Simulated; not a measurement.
# Phonons of NaI, coloured by their Grüneisen parameters

NaI (space group Fm3̄m, No. 225), with a = 6.260 Å. Phonons computed with LDA by density-functional perturbation theory on 4 × 4 × 4 wavevectors (a plane-wave cutoff of 420 eV and 8 × 8 × 8 k-points).

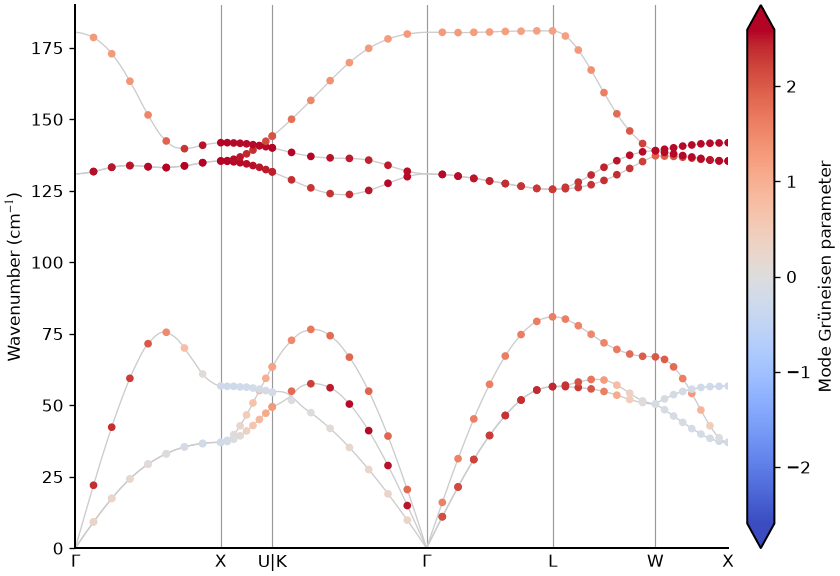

The Grüneisen parameter of a mode, −d ln ω / d ln V, tells how its frequency responds to a change of volume; here it comes from phonons at 98.5 and 101.5 % of the volume. Apart from Γ itself it runs on this path from −0.28 (at X, 56.7 cm⁻¹) to 2.63 (between X and Γ, about 25 % of the way from X, 134 cm⁻¹). 15 % of the points are negative: these modes stiffen as the crystal expands, and where they dominate, at low temperature, they can make it contract on heating.

Measured cost: 96 s on 4 threads of Arm Neoverse V2, shared host (DFPT phonons, LDA, NaI, 2 atoms, k-mesh 8×8×8, cutoff 420 eV, q-mesh 4×4×4).
